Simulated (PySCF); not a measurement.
**Excited-state calculation, with input and output: CH$_{2}$ClF**

System: CH$_{2}$ClF.
Method: TDDFT (SVWN5)/cc-pVDZ, RKS (PySCF 2.14.0).

The geometry comes from this level: PBE0-D4/def2-TZVP.

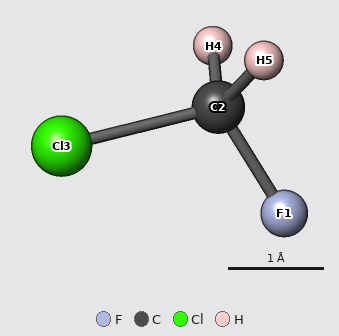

Figure 1. The structure as given in the input (ball-and-stick view, seen at a tilt; atoms are numbered from 1 in the order of the input). Bond lengths as drawn: C–Cl 1.77 Å, C–F 1.35 Å and C–H 1.09 Å.

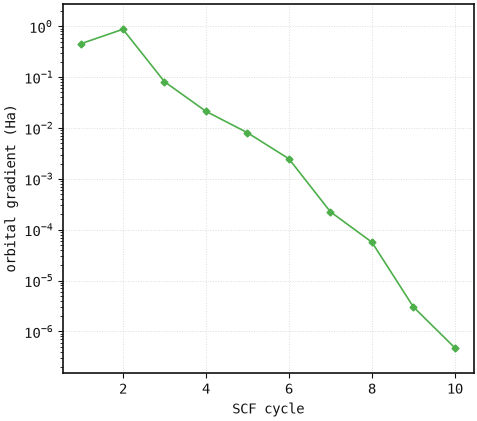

Figure 2. Convergence of the self-consistent field: orbital gradient against the SCF cycle. The residual falls almost steadily, with no more than small rises.

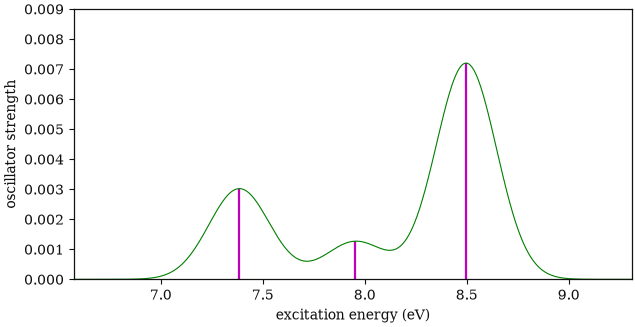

Figure 3. Computed excitations as sticks (degenerate states added up, dark ones marked on the axis), with a Gaussian envelope of 0.35 eV full width at half maximum, scaled to the tallest. Of the 3 states the lowest lies at 7.39 eV (f = 0.003); the strongest line is at 8.50 eV, or 146 nm (f = 0.007).

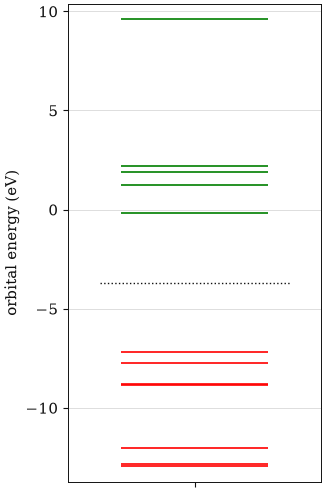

Figure 4. Orbital energies near the frontier; the dotted line parts filled from empty levels, and levels within 0.02 eV of each other stand side by side. Highest filled −7.19 eV, lowest empty −0.19 eV, 7.00 eV apart.

The input and output of the run follow.

### The input (job.py)
```python
from pyscf import gto, dft, tdscf

mol = gto.M(
    atom='mol.xyz',
    verbose=4,
    basis='cc-pvdz',
    charge=0,
    max_memory=1860,
)

calc0 = dft.RKS(mol, xc='svwn')
calc0.conv_tol = 1e-10
calc0.grids.level = 2
calc0.kernel()
if not calc0.converged:
    calc0 = calc0.newton().run(calc0.mo_coeff, calc0.mo_occ)

e_tot = calc0.e_tot
print('E = %.10f Eh' % e_tot)

td = tdscf.TDDFT(calc0)
td.nstates = 3
td.kernel()
td.analyze()
roots = td.e * 27.211386
osc = td.oscillator_strength()
print('state   eV      nm      f')
for i, (w, f) in enumerate(zip(roots, osc), 1):
    print('%3d %9.4f %8.1f %9.5f' % (i, w, 1239.842 / w, f))
```

### File mol.xyz
```
5
CH2ClF
F     -0.970450     0.560520     0.766500
C      0.083560     0.089320     0.058070
Cl    -0.422970    -1.232890    -0.998060
H      0.832130    -0.302600     0.745580
H      0.477720     0.885670    -0.572080
```

Run as:
```bash
OMP_NUM_THREADS=1 python job.py
```

### Log
```
PySCF version 2.14.0

[INPUT] num. atoms = 5
[INPUT] num. electrons = 34
[INPUT] charge = 0
[INPUT] spin (= nelec alpha-beta = 2S) = 0
[INPUT] symmetry False subgroup None
[INPUT] Mole.unit = angstrom
[INPUT] Symbol           X                Y                Z      unit          X                Y                Z       unit  Magmom
[INPUT]  1 F     -0.970450000000   0.560520000000   0.766500000000 AA   -1.833884717584   1.059229287341   1.448475074479 Bohr   0.0
[INPUT]  2 C      0.083560000000   0.089320000000   0.058070000000 AA    0.157905514969   0.168790337446   0.109736396053 Bohr   0.0
[INPUT]  3 Cl    -0.422970000000  -1.232890000000  -0.998060000000 AA   -0.799297458907  -2.329824441715  -1.886060055883 Bohr   0.0
[INPUT]  4 H      0.832130000000  -0.302600000000   0.745580000000 AA    1.572497800034  -0.571831125293   1.408942003953 Bohr   0.0
[INPUT]  5 H      0.477720000000   0.885670000000  -0.572080000000 AA    0.902759964227   1.673673736744  -1.081074521341 Bohr   0.0

nuclear repulsion = 101.66988924349
number of shells = 21
number of NR pGTOs = 107
number of NR cGTOs = 56
basis = cc-pvdz
ecp = {}

******** <class 'pyscf.dft.rks.RKS'> ********
method = RKS
initial guess = minao
damping factor = 0
level_shift factor = 0
DIIS = <class 'pyscf.scf.diis.CDIIS'>
diis_start_cycle = 1
diis_space = 8
diis_damp = 0
SCF conv_tol = 1e-10
SCF conv_tol_grad = None
SCF max_cycles = 50
direct_scf = True
direct_scf_tol = 1e-13
XC library pyscf.dft.libxc version 7.0.0
    S. Lehtola, C. Steigemann, M. J.T. Oliveira, and M. A.L. Marques.,  SoftwareX 7, 1–5 (2018)
XC functionals = svwn
    P. A. M. Dirac.,  Math. Proc. Cambridge Philos. Soc. 26, 376 (1930)
    F. Bloch.,  Z. Phys. 57, 545 (1929)
    S. H. Vosko, L. Wilk, and M. Nusair.,  Can. J. Phys. 58, 1200 (1980)
radial grids:
    Treutler-Ahlrichs [JCP 102, 346 (1995); DOI:10.1063/1.469408] (M4) radial grids

becke partition: Becke, JCP 88, 2547 (1988); DOI:10.1063/1.454033
pruning grids: <function nwchem_prune>
grids dens level: 2
symmetrized grids: False
atomic radii adjust function: <function treutler_atomic_radii_adjust>
small_rho_cutoff = 0
Set gradient conv threshold to 1e-05
Initial guess from minao.
tot grids = 45304
init E= -597.059878276772
  HOMO = -0.316085514935048  LUMO = -0.0307441793868093  gap/eV = 7.76453
cycle= 1 E= -596.817678853278  delta_E= 0.242  |g|= 0.459  |ddm|= 1.98
  HOMO = -0.227691090091986  LUMO = -0.00454524023032565  gap/eV = 6.07211
cycle= 2 E= -596.727875234828  delta_E= 0.0898  |g|= 0.875  |ddm|= 0.916
  HOMO = -0.251735558569838  LUMO = 0.00373581719901672  gap/eV = 6.95173
cycle= 3 E= -596.853907253332  delta_E= -0.126  |g|= 0.0816  |ddm|= 0.595
  HOMO = -0.266631806495475  LUMO = -0.0093045550512012  gap/eV = 7.00223
cycle= 4 E= -596.855451082153  delta_E= -0.00154  |g|= 0.0213  |ddm|= 0.0971
  HOMO = -0.263775151102861  LUMO = -0.0073084559719212  gap/eV = 6.97881
cycle= 5 E= -596.855552589736  delta_E= -0.000102  |g|= 0.00808  |ddm|= 0.0276
  HOMO = -0.263963055085178  LUMO = -0.00686029307128821  gap/eV = 6.99612
cycle= 6 E= -596.855569010645  delta_E= -1.64e-05  |g|= 0.00248  |ddm|= 0.00879
  HOMO = -0.264066464127146  LUMO = -0.00703619949713064  gap/eV = 6.99415
cycle= 7 E= -596.855570338282  delta_E= -1.33e-06  |g|= 0.000225  |ddm|= 0.00197
  HOMO = -0.264055333483949  LUMO = -0.00703112182764132  gap/eV = 6.99399
cycle= 8 E= -596.855570349452  delta_E= -1.12e-08  |g|= 5.68e-05  |ddm|= 0.00021
  HOMO = -0.264052365058967  LUMO = -0.00703003482503339  gap/eV = 6.99393
cycle= 9 E= -596.855570350325  delta_E= -8.73e-10  |g|= 3.03e-06  |ddm|= 5.98e-05
  HOMO = -0.26405244851577  LUMO = -0.00703006543205076  gap/eV = 6.99394
cycle= 10 E= -596.855570350327  delta_E= -1.48e-12  |g|= 4.75e-07  |ddm|= 2.79e-06
  HOMO = -0.264052531379781  LUMO = -0.00703011021873801  gap/eV = 6.99394
Extra cycle  E= -596.855570350326  delta_E= 1.02e-12  |g|= 7.49e-07  |ddm|= 1.16e-06
converged SCF energy = -596.855570350326
E = -596.8555703503 Eh

******** <class 'pyscf.tdscf.rks.CasidaTDDFT'> for <class 'pyscf.dft.rks.RKS'> ********
nstates = 3 singlet
deg_eia_thresh = 1.000e-03
wfnsym = None
conv_tol = 1e-05
eigh lindep = 1e-12
eigh level_shift = 0
eigh max_cycle = 100

Excitation energies (eV)
[7.38537945 7.95444617 8.49691495]

** Singlet excitation energies and oscillator strengths **
      17 -> 18       -0.70279
      16 -> 18       -0.69871
      15 -> 18        0.13076
      17 -> 19        0.69242

** Transition electric dipole moments (AU) **
state          X           Y           Z        Dip. S.      Osc.
  1        -0.0253      0.0849     -0.0941      0.0167      0.0030
  2        -0.0127     -0.0607     -0.0513      0.0065      0.0013
  3        -0.0364      0.1221     -0.1354      0.0346      0.0072

** Transition velocity dipole moments (imaginary part, AU) **
state          X           Y           Z        Dip. S.      Osc.
  1        -0.0075      0.0251     -0.0278      0.0015      0.0036
  2        -0.0085     -0.0216     -0.0172      0.0008      0.0019
  3        -0.0120      0.0401     -0.0445      0.0037      0.0080

** Transition magnetic dipole moments (imaginary part, AU) **
state          X           Y           Z
  1         0.1572     -0.1094     -0.1409
  2        -0.1007      0.3375     -0.3743
  3         0.5889     -0.4407     -0.5558
state   eV      nm      f
  1    7.3854    167.9   0.00302
  2    7.9544    155.9   0.00126
  3    8.4969    145.9   0.00720
```

### Results in brief

```csv
quantity,value
outcome,converged
total energy,−596.855570 hartree
basis functions,56
HOMO,−7.19 eV
LUMO,−0.19 eV
dipole moment,1.72 D
lowest excitation,7.39 eV
hardware,"1 thread of Arm Neoverse N1, 98 GiB of memory available, shared host"
wall time,11 s
peak memory,0.18 GiB
```
